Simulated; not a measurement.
# SrNi5As3: elastic constants, part 3 of 3

This session takes SrNi5As3 and sets out to relax the cell, relax to small forces and stress and get the elastic tensor.

DFT PBE, scalar-relativistic, plane waves, PAW. Earlier steps stand in the parts before.

## (5) Elastic constants, atoms relaxed

input.yaml

```yaml
crystal:
  lattice:
    - [1.8888395344, -6.1276949084, 0.0]
    - [1.8888395344, 6.1276949084, 0.0]
    - [0.0, 0.0, 11.9650048797]
  atoms:
    - { symbol: Sr, position: [0.1644466922, 0.8355533078, 0.75] }
    - { symbol: Sr, position: [0.8355533078, 0.1644466922, 0.25] }
    - { symbol: Ni, position: [0.1930649557, 0.8069350443, 0.4335842868] }
    - { symbol: Ni, position: [0.8069350443, 0.1930649557, 0.9335842868] }
    - { symbol: Ni, position: [0.0, 0.0, 0.5] }
    - { symbol: Ni, position: [0.0, 0.0, 0.0] }
    - { symbol: Ni, position: [0.549148008, 0.450851992, 0.1445681312] }
    - { symbol: Ni, position: [0.450851992, 0.549148008, 0.8554318688] }
    - { symbol: Ni, position: [0.450851992, 0.549148008, 0.6445681312] }
    - { symbol: Ni, position: [0.1930649557, 0.8069350443, 0.0664157132] }
    - { symbol: Ni, position: [0.8069350443, 0.1930649557, 0.5664157132] }
    - { symbol: Ni, position: [0.549148008, 0.450851992, 0.3554318688] }
    - { symbol: As, position: [0.620712132, 0.379287868, 0.9590830294] }
    - { symbol: As, position: [0.1126676472, 0.8873323528, 0.25] }
    - { symbol: As, position: [0.620712132, 0.379287868, 0.5409169706] }
    - { symbol: As, position: [0.379287868, 0.620712132, 0.4590830294] }
    - { symbol: As, position: [0.8873323528, 0.1126676472, 0.75] }
    - { symbol: As, position: [0.379287868, 0.620712132, 0.0409169706] }
basis:
  ecutwfc: 420
kpoints:
  mp_grid: { grid: [10, 10, 4] }
hamiltonian:
  xc: pbe
scf:
  occupations: { method: fermi_dirac, width: 0.15 }
output:
  forces: true
  stress: true
  eigenvalues: true
elastic:
  mode: relaxed_ion
  amplitude: 0.005
  stencil: two_point
```

Command:

```sh
> dft run input.yaml --threads 8 --pin off --max-ram 22528MiB --backend cpu --events-out ev --progress --plain --runs-dir out
```

Log:

```text
Warning: RAYON_NUM_THREADS=8 ignored (pool sized by the plan → 8); use --threads N
band count auto-derived: 183 (N_el = 290.0; filled up to band 145; 174 by the electrons, moments and atoms)
Engine: dft, x86_64-unknown-linux-gnu
Pseudopotentials: kind: paw
Pseudopotential: Sr, paw, valence charge 10, recommended cutoff 420 eV (normal), Sr.paw
Pseudopotential: Ni, paw, valence charge 18, recommended cutoff 420 eV (normal), Ni.paw
Pseudopotential: As, paw, valence charge 15, recommended cutoff 420 eV (normal), As.paw
Functional definition: PBE
  parameter kappa = 0.804
  parameter beta = 0.06672455060314922
  exchange = pbe_x(kappa = kappa, mu = beta*pi^2/3)
  correlation = pbe_c(beta = beta)
Crystal: 18 atoms, lattice volume = 276.971 Å³
Basis set: ecut = 420 eV, 5425 PW (Γ), exchange–correlation on 90×90×162 points (8 copies of the dense FFT grid, shifted against one another)
Bands: 183, of which v1, the nominal top of the filled ones, is band 145 counted from 1 (144 counted from 0)
Symmetry: 8 space group operations
Space group: Cmcm (ITA 63), of the structure as read, at distance tolerance 6.5e-5 Å
k-points: 93 of 400
Non-local potential: Sr, projectors of the file, l = 0: 3, l = 1: 2, l = 2: 2
Non-local potential: Ni, projectors of the file, l = 0: 3, l = 1: 2, l = 2: 3, l = 3: 1
Non-local potential: As, projectors of the file, l = 0: 2, l = 1: 2, l = 2: 3, l = 3: 1
PAW form: soft (Blöchl's): semilocal exchange-correlation on the pseudo side does not see the compensation charge
PAW one-centre angular grid: Sr, 110 points (default); XC on 64 Gauss nodes
PAW one-centre angular grid: Ni, 590 points (default); XC on 64 Gauss nodes
PAW one-centre angular grid: As, 590 points (default); XC on 64 Gauss nodes
Initial density: superposition of atomic densities (neutral atoms: chi_scale 0, normalization atom), corrected by the library's trained network
Initial wavefunctions: pseudopotential atomic-orbital guess
Functional: x = pbe(κ = 0.804, μ = 0.2195149727645171), c = pbe(β = 0.06672455060314922)
SCF iter   1: F=—  HF=-94632.142308 eV  |F-HF|=—  |Δ(HF+E_count)|=         —  Δρ=9.78e-3  dr2=2.92e-1  ethr=1.77e-3  ⟨swp⟩=6.1  Hψ=66190  notcnv=0  defer=211
preconditioner: auto → Kerker (q_TF=auto, 2.749 Å⁻¹)  [metal: Δε(μ)=0.012 eV  Ē_g=9.389 eV  σ=0.150 eV  W_gap=0.02  n_scr=98 (ndim 8)  ℏωp=27.0 eV  f_vac=0.004  D(μ)=10.74/eV (n_scr^D=90)]
SCF iter   2: F=—  HF=-94632.146649 eV  |F-HF|=—  |Δ(HF+E_count)|=   4.34e-3  Δρ=4.62e-3  dr2=6.86e-2  ethr=1.01e-4  ⟨swp⟩=1.5  Hψ=19907  notcnv=0  defer=243
SCF iter   3: F=—  HF=-94632.142758 eV  |F-HF|=—  |Δ(HF+E_count)|=   3.89e-3  Δρ=1.31e-3  dr2=7.54e-3  ethr=2.37e-5  ⟨swp⟩=1.0  Hψ=15494  notcnv=0  defer=243
SCF iter   4: F=—  HF=-94632.141903 eV  |F-HF|=—  |Δ(HF+E_count)|=   8.55e-4  Δρ=3.89e-4  dr2=1.09e-3  ethr=2.60e-6  ⟨swp⟩=2.4  Hψ=27952  notcnv=0  defer=243
SCF iter   5: F=—  HF=-94632.141797 eV  |F-HF|=—  |Δ(HF+E_count)|=   1.05e-4  Δρ=1.82e-4  dr2=1.74e-4  ethr=3.76e-7  ⟨swp⟩=2.2  Hψ=24238  notcnv=0  defer=243
SCF iter   6: F=—  HF=-94632.141781 eV  |F-HF|=—  |Δ(HF+E_count)|=   1.65e-5  Δρ=6.07e-5  dr2=2.31e-5  ethr=6.02e-8  ⟨swp⟩=2.0  Hψ=23115  notcnv=0  defer=243
SCF iter   7: F=—  HF=-94632.141473 eV  |F-HF|=—  |Δ(HF+E_count)|=   3.08e-4  Δρ=4.01e-5  dr2=9.43e-6  ethr=7.97e-9  ⟨swp⟩=2.0  Hψ=20760  notcnv=0  defer=243
SCF iter   8: F=—  HF=-94632.141472 eV  |F-HF|=—  |Δ(HF+E_count)|=   1.15e-6  Δρ=1.49e-5  dr2=1.34e-6  ethr=3.25e-9  ⟨swp⟩=2.0  Hψ=23223  notcnv=0  defer=243
SCF iter   9: F=—  HF=-94632.141472 eV  |F-HF|=—  |Δ(HF+E_count)|=   1.15e-7  Δρ=1.23e-5  dr2=6.77e-7  ethr=4.62e-10  ⟨swp⟩=2.2  Hψ=20502  notcnv=0  defer=243
SCF iter  10: F=—  HF=-94632.141472 eV  |F-HF|=—  |Δ(HF+E_count)|=   7.02e-8  Δρ=3.98e-6  dr2=5.89e-8  ethr=2.34e-10  ⟨swp⟩=2.0  Hψ=19654  notcnv=0  defer=243
SCF iter  11: F=—  HF=-94632.141472 eV  |F-HF|=—  |Δ(HF+E_count)|=   4.54e-9  Δρ=1.45e-6  dr2=1.05e-8  ethr=2.03e-11  ⟨swp⟩=2.1  Hψ=18362  notcnv=0  defer=243
SCF iter  12: F=—  HF=-94632.141472 eV  |F-HF|=—  |Δ(HF+E_count)|=   1.02e-9  Δρ=9.40e-7  dr2=2.01e-9  ethr=3.63e-12  ⟨swp⟩=2.0  Hψ=25370  notcnv=0  defer=243
SCF iter  13: F=—  HF=-94632.141472 eV  |F-HF|=—  |Δ(HF+E_count)|=  4.22e-10  Δρ=2.80e-7  dr2=3.31e-10  ethr=6.94e-13 (applied; sched 1.00e-12)  ⟨swp⟩=2.0  Hψ=25410  notcnv=0  defer=509
SCF iter  14: F=—  HF=-94632.141472 eV  |F-HF|=—  |Δ(HF+E_count)|=  5.82e-11  Δρ=1.66e-7  dr2=7.20e-11  ethr=1.14e-13 (applied; sched 1.00e-12)  ⟨swp⟩=2.0  Hψ=25382  notcnv=0  defer=1339
SCF iter  15: F=—  HF=-94632.141472 eV  |F-HF|=—  |Δ(HF+E_count)|=  1.46e-11  Δρ=4.01e-8  dr2=5.78e-12  ethr=2.48e-14 (applied; sched 1.00e-12)  ⟨swp⟩=2.0  Hψ=25288  notcnv=0  defer=1523
SCF iter  16: F=—  HF=-94632.141472 eV  |F-HF|=—  |Δ(HF+E_count)|=  1.46e-11  Δρ=2.79e-8  dr2=2.25e-12  ethr=1.99e-15 (applied; sched 1.00e-12)  ⟨swp⟩=2.0  Hψ=25357  notcnv=0  defer=1529
SCF iter  17: F=—  HF=-94632.141472 eV  |F-HF|=—  |Δ(HF+E_count)|=  1.46e-11  Δρ=7.54e-9  dr2=1.76e-13  ethr=7.77e-16 (applied; sched 1.00e-12)  ⟨swp⟩=2.1  Hψ=21346  notcnv=0  defer=1529
SCF iter  18: F=-94632.141472 eV  HF=-94632.141472 eV  |F-HF|=0.00e0  |Δ(HF+E_count)|=  1.46e-11  Δρ=4.14e-9  dr2=4.36e-14  ethr=1.00e-12  ⟨swp⟩=11.2  Hψ=80404  notcnv=0
SCF 1 converged in 18 iterations: F = -94632.141472 eV  dr2 = 4.36e-14
relax step   1: F+E_penalty+E_count = -94632.14147173 eV  Δ(F+E_penalty+E_count) = +0.000e0 eV  max|allowed force component| = 1.393e-4 eV/Å  Δτ_max = 0.0000 Å  (18 SCF iters, accepted)
[... from here on, the SCF cycles and remarks between the steps are left out, and one step in 5 is shown ...]
relax step   2: F+E_penalty+E_count = -94632.14147174 eV  Δ(F+E_penalty+E_count) = -8.877e-9 eV  max|allowed force component| = 8.153e-5 eV/Å  Δτ_max = 0.0000 Å  (13 SCF iters, accepted)
relax step   2: F+E_penalty+E_count = -94632.13745935 eV  Δ(F+E_penalty+E_count) = -3.337e-4 eV  max|allowed force component| = 1.531e-2 eV/Å  Δτ_max = 0.0067 Å  (15 SCF iters, accepted)
relax step   1: F+E_penalty+E_count = -94632.13718923 eV  Δ(F+E_penalty+E_count) = +0.000e0 eV  max|allowed force component| = 2.614e-2 eV/Å  Δτ_max = 0.0000 Å  (18 SCF iters, accepted)
relax step   1: F+E_penalty+E_count = -94632.13620142 eV  Δ(F+E_penalty+E_count) = +0.000e0 eV  max|allowed force component| = 2.538e-2 eV/Å  Δτ_max = 0.0000 Å  (18 SCF iters, accepted)
relax step   6: F+E_penalty+E_count = -94632.13658070 eV  Δ(F+E_penalty+E_count) = -6.359e-9 eV  max|allowed force component| = 2.973e-5 eV/Å  Δτ_max = 0.0000 Å  (12 SCF iters, accepted)
relax step   1: F+E_penalty+E_count = -94632.13703901 eV  Δ(F+E_penalty+E_count) = +0.000e0 eV  max|allowed force component| = 3.166e-2 eV/Å  Δτ_max = 0.0000 Å  (18 SCF iters, accepted)
relax step   6: F+E_penalty+E_count = -94632.13758016 eV  Δ(F+E_penalty+E_count) = -3.653e-9 eV  max|allowed force component| = 6.227e-6 eV/Å  Δτ_max = 0.0000 Å  (13 SCF iters, accepted)
relax step   1: F+E_penalty+E_count = -94632.14049942 eV  Δ(F+E_penalty+E_count) = +0.000e0 eV  max|allowed force component| = 1.660e-2 eV/Å  Δτ_max = 0.0000 Å  (17 SCF iters, accepted)
relax step   6: F+E_penalty+E_count = -94632.14073399 eV  Δ(F+E_penalty+E_count) = -1.155e-8 eV  max|allowed force component| = 8.535e-5 eV/Å  Δτ_max = 0.0001 Å  (10 SCF iters, accepted)
relax step   4: F+E_penalty+E_count = -94632.14073398 eV  Δ(F+E_penalty+E_count) = -5.420e-7 eV  max|allowed force component| = 1.531e-4 eV/Å  Δτ_max = 0.0002 Å  (11 SCF iters, accepted)
relax step   4: F+E_penalty+E_count = -94632.14017345 eV  Δ(F+E_penalty+E_count) = -3.570e-7 eV  max|allowed force component| = 2.359e-5 eV/Å  Δτ_max = 0.0002 Å  (10 SCF iters, accepted)
relax step   5: F+E_penalty+E_count = -94632.14017345 eV  Δ(F+E_penalty+E_count) = -5.719e-9 eV  max|allowed force component| = 3.531e-5 eV/Å  Δτ_max = 0.0000 Å  (13 SCF iters, accepted)
relax step   5: F+E_penalty+E_count = -94632.14055879 eV  Δ(F+E_penalty+E_count) = -5.774e-8 eV  max|allowed force component| = 3.068e-5 eV/Å  Δτ_max = 0.0001 Å  (13 SCF iters, accepted)
relax step   5: F+E_penalty+E_count = -94632.14055879 eV  Δ(F+E_penalty+E_count) = -1.368e-9 eV  max|allowed force component| = 6.658e-6 eV/Å  Δτ_max = 0.0000 Å  (12 SCF iters, accepted)
[... 18 lines left out ...]
SCF 78 converged in 13 iterations: F = -94632.140559 eV  dr2 = 5.05e-18
SCF converged after 11 iterations
Free energy (F): -94632.141472 eV
Harris-Foulkes:  -94632.141472 eV  (|F-HF|=1.46e-11)
Internal energy: -94631.341114 eV  (E = F + TS)
E sigma→0 (E₀):  -94631.741293 eV
Entropy (-TS):   -0.800358 eV (-44.464 meV/atom)
Fermi energy:    14.579625 eV
--- Per-component energies (eV) ---
  E_band       = -4620.490024
  E_kinetic    = 3961.552456
  E_local      = -57602.454937  (includes V_loc(G=0)·N_el)
  E_nonlocal   = 2788.219789
  E_hartree    = 26083.573977
  E_xc         = -1673.628961
  E_vxc        = -1899.245861  (∫ρ·V_xc dr)
  E_paw        = -32749.887353  (= ΣΔE_a)
  E_vpaw       = -4035.714417  (= ΣTr[D̂ρ^β])
  E_aug_tail   = 0.004970  (compensation charges beyond the density's cutoff)
  E_ewald      = -35438.721054
  E_smearing   = -0.800358  (= −TS)
  E_closure    = -0.000000  (closes the sum)
  Σ components = -94632.141472   (vs F -94632.141472, Δ=0.00e0)
--- Forces (eV/Å), atoms counted from 1 ---
  atom   1  Sr    -0.00000000     0.00000630    -0.00000000
  atom   2  Sr     0.00000000    -0.00000630     0.00000000
  atom   3  Ni     0.00000000     0.00000621     0.00000554
  atom   4  Ni     0.00000000    -0.00000621     0.00000554
  atom   5  Ni    -0.00000000     0.00000000     0.00000000
  atom   6  Ni    -0.00000000     0.00000000     0.00000000
  atom   7  Ni     0.00000000     0.00000418    -0.00000584
  atom   8  Ni    -0.00000000    -0.00000418     0.00000584
  atom   9  Ni    -0.00000000    -0.00000418    -0.00000584
  atom  10  Ni     0.00000000     0.00000621    -0.00000554
  atom  11  Ni    -0.00000000    -0.00000621    -0.00000554
  atom  12  Ni     0.00000000     0.00000418     0.00000584
  atom  13  As    -0.00000000     0.00001698    -0.00000512
  atom  14  As    -0.00000000     0.00001508    -0.00000000
  atom  15  As    -0.00000000     0.00001698     0.00000512
  atom  16  As     0.00000000    -0.00001698    -0.00000512
  atom  17  As     0.00000000    -0.00001508     0.00000000
  atom  18  As     0.00000000    -0.00001698     0.00000512
  max |Σ_I F_I| component: 1.39e-17 eV/Å
--- Stress (GPa, compression-positive) ---
       -0.001033       0.000000       0.000000
        0.000000       0.001020      -0.000000
        0.000000      -0.000000      -0.000408
  P = ⅓ Tr σ = -0.0001 GPa (-0.001 kbar)
--- Band table (eV; the first three rows and the last of 93) ---
[... 4 lines left out ...]
--- Elastic constants: 6 strain directions × 2 members + reference (group order 8) ---
  dense FFT box of the reference and of every strained cell: 45×45×81
  strains applied: 11, 22, 33, 23, 13, 12; error gains: componentwise 1.00 (the most a stress slope's error grows in a printed constant), spectral 1.00 (1 for all six strains in a standard setting)
  reference relaxed by the batch: 3 steps; max|allowed force component| 1.39e-4 eV/Å at the deck's positions, 1.70e-5 at the last accepted step, 1.70e-5 by the solve of record
  largest displacement 3.1e-5 Å; the constants are those of the deck's cell at these positions:
  atoms:
    - { symbol: Sr, position: [0.16444756882218026, 0.8355524311778197, 0.7499999999999999] }
    - { symbol: Sr, position: [0.8355524311778197, 0.16444756882218026, 0.25] }
    - { symbol: Ni, position: [0.19306380892751285, 0.8069361910724869, 0.43358417741075234] }
    - { symbol: Ni, position: [0.8069361910724869, 0.19306380892751285, 0.9335841774107524] }
    - { symbol: Ni, position: [1.535891935285301e-23, -1.535891935289899e-23, 0.5] }
    - { symbol: Ni, position: [1.5358919352852987e-23, -1.5358919352899014e-23, 3.932918242132143e-24] }
    - { symbol: Ni, position: [0.5491471315790739, 0.45085286842092587, 0.14456889282356203] }
    - { symbol: Ni, position: [0.45085286842092587, 0.5491471315790739, 0.8554311071764379] }
    - { symbol: Ni, position: [0.45085286842092587, 0.5491471315790739, 0.644568892823562] }
    - { symbol: Ni, position: [0.19306380892751285, 0.8069361910724869, 0.06641582258924761] }
    - { symbol: Ni, position: [0.8069361910724869, 0.19306380892751285, 0.5664158225892476] }
    - { symbol: Ni, position: [0.5491471315790739, 0.45085286842092587, 0.355431107176438] }
    - { symbol: As, position: [0.6207134613755292, 0.37928653862447054, 0.9590844904733944] }
    - { symbol: As, position: [0.11266509860063245, 0.8873349013993674, 0.25] }
    - { symbol: As, position: [0.6207134613755292, 0.37928653862447054, 0.5409155095266057] }
    - { symbol: As, position: [0.37928653862447054, 0.6207134613755292, 0.4590844904733942] }
    - { symbol: As, position: [0.8873349013993674, 0.11266509860063245, 0.7499999999999999] }
    - { symbol: As, position: [0.37928653862447054, 0.6207134613755292, 0.04091550952660573] }
  C = ∂σ_k/∂η_j (tension-positive GPa; Voigt order 11 22 33 23 13 12):
       182.478     62.536     87.383      0.000      0.000      0.000
        62.526    223.120     83.145     -0.000      0.000     -0.000
        87.380     83.159    179.454      0.000      0.000     -0.000
         0.000      0.000     -0.000     34.237     -0.000     -0.000
        -0.000     -0.000     -0.000     -0.000     60.326      0.000
        -0.000      0.000     -0.000      0.000      0.000     42.192
  reference stress σ⁰ (GPa):      0.001     -0.001      0.000      0.000     -0.000     -0.000
  C* (energy form; C + prestress term) asymmetry max|C*_kj − C*_jk| = 1.545e-2 GPa — a small one proves nothing (zero by symmetry where the batch's group is 432, −43m or m−3m); a large one is finite-difference/SCF noise where every solve meets its electron count
  moduli (Voigt/Reuss/Hill, GPa): K = 116.80/116.27/116.53   G = 50.82/47.37/49.09   E = 129.15   ν = 0.315
  mechanically stable: yes (min eigenvalue of sym C = 34.24 GPa)
  strain η (Voigt 11):  stress-route row diagonal C_11 = 182.48 GPa, energy-path curvature d²(F+E_count+ΔE)/dδ²/Ω₀ = 182.51 GPa
         δ    σ_11 (GPa)             F (eV)   n_scf  n_hpsi   n_pw
    -5.000e-3      -0.9236      -94632.1375124      13  341877   5408   relax 6 steps, max|allowed force component| 3.21e-5 eV/Å
     5.000e-3       0.9011      -94632.1375491      13  341396   5474   relax 5 steps, max|allowed force component| 6.33e-6 eV/Å
  strain η (Voigt 22):  stress-route row diagonal C_22 = 223.12 GPa, energy-path curvature d²(F+E_count+ΔE)/dδ²/Ω₀ = 223.10 GPa
         δ    σ_22 (GPa)             F (eV)   n_scf  n_hpsi   n_pw
    -5.000e-3      -1.1407      -94632.1365807      13  337506   5410   relax 6 steps, max|allowed force component| 2.97e-5 eV/Å
     5.000e-3       1.0905      -94632.1367243      11  305744   5476   relax 4 steps, max|allowed force component| 3.24e-5 eV/Å
  strain η (Voigt 33):  stress-route row diagonal C_33 = 179.45 GPa, energy-path curvature d²(F+E_count+ΔE)/dδ²/Ω₀ = 179.49 GPa
         δ    σ_33 (GPa)             F (eV)   n_scf  n_hpsi   n_pw
    -5.000e-3      -0.9106      -94632.1375802      13  338455   5432   relax 6 steps, max|allowed force component| 6.23e-6 eV/Å
     5.000e-3       0.8839      -94632.1376276      14  357797   5476   relax 4 steps, max|allowed force component| 4.19e-5 eV/Å
  strain η (Voigt 23):  stress-route row diagonal C_44 = 34.24 GPa, energy-path curvature d²(F+E_count+ΔE)/dδ²/Ω₀ = 34.27 GPa
         δ    σ_23 (GPa)             F (eV)   n_scf  n_hpsi   n_pw
    -5.000e-3      -0.1712      -94632.1407340      14  430660   5443   relax 7 steps, max|allowed force component| 1.57e-5 eV/Å
     5.000e-3       0.1712      -94632.1407340      13  412769   5443   relax 5 steps, max|allowed force component| 4.95e-5 eV/Å
  strain η (Voigt 13):  stress-route row diagonal C_55 = 60.33 GPa, energy-path curvature d²(F+E_count+ΔE)/dδ²/Ω₀ = 60.34 GPa
         δ    σ_13 (GPa)             F (eV)   n_scf  n_hpsi   n_pw
    -5.000e-3      -0.3016      -94632.1401734      11  383021   5440   relax 4 steps, max|allowed force component| 2.36e-5 eV/Å
     5.000e-3       0.3016      -94632.1401734      13  422495   5440   relax 5 steps, max|allowed force component| 3.53e-5 eV/Å
  strain η (Voigt 12):  stress-route row diagonal C_66 = 42.19 GPa, energy-path curvature d²(F+E_count+ΔE)/dδ²/Ω₀ = 42.21 GPa
         δ    σ_12 (GPa)             F (eV)   n_scf  n_hpsi   n_pw
    -5.000e-3      -0.2110      -94632.1405588      13  567153   5440   relax 5 steps, max|allowed force component| 3.07e-5 eV/Å
     5.000e-3       0.2110      -94632.1405588      13  567819   5440   relax 5 steps, max|allowed force component| 6.66e-6 eV/Å
```

Run time: 41 min. Hardware: 8 threads of Intel Xeon 6975P-C (Granite Rapids), shared host; peak memory 7.5 GiB.

Derived from the tensor and the density, 7.265 g/cm³, with v_l = √((B+4G/3)/ρ), v_t = √(G/ρ), v_m = [(2/v_t³+1/v_l³)/3]^(−1/3) and Θ = (ħ/k_B)·v_m·(6π²n/V)^(1/3):

| quantity | value |
| --- | --- |
| bulk modulus B | 116.5 GPa |
| shear modulus G | 49.1 GPa |
| B/G | 2.37 |
| universal anisotropy index | 0.37 |
| sound speeds v_l, v_t | 5005, 2600 m/s |
| Debye temperature Θ | 348 K |

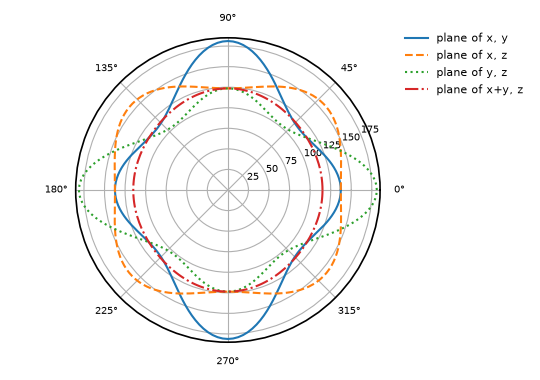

Young's modulus (GPa, as the radius) by direction in planes through the Cartesian axes; the angle runs from the first direction named to the second, and planes that repeat another are left out.

## (6) Summary of results

The summary covers parts 1 to 3. Changes of volume or cell count from the first structure of part 1.

| quantity | value |
| --- | --- |
| relaxed cell (conventional) | a = 3.778 Å, b = 12.255 Å, c = 11.965 Å, α = 90.00°, β = 90.00°, γ = 90.00° |
| space group (0.01 Å) | Cmcm (No. 63) |
| volume | 15.39 Å³/atom |
| formation energy (elements from runs with the same settings, not shown) | -0.52 eV/atom |
| C11, C12, C44 (relaxed-ion) | 182, 63, 34 GPa |
| C33, C13, C66 (relaxed-ion) | 179, 87, 42 GPa |
| B, G, E (Hill) (relaxed-ion) | 117, 49, 129 GPa |
| Poisson ratio (relaxed-ion) | 0.32 |
| Debye temperature | 348 K |

Relaxation raised the volume by 3.2 %. The tensor is positive definite (least eigenvalue 34 GPa), so the crystal resists every homogeneous strain. By Pugh's rule of thumb B/G = 2.37 (over 1.75) points to a ductile solid; Young's modulus ranges from about 102 to 181 GPa with direction. A measured Debye temperature of SrNi5As3 is 338.4 K (“Antiferromagnetism with divalent Eu in EuNi5As3”, 2017, arxiv:1701.05326); the calculated 348 K misses it by +2.9 %. The final runs have no spin polarisation, so no magnetic state was tried and one may lie lower.
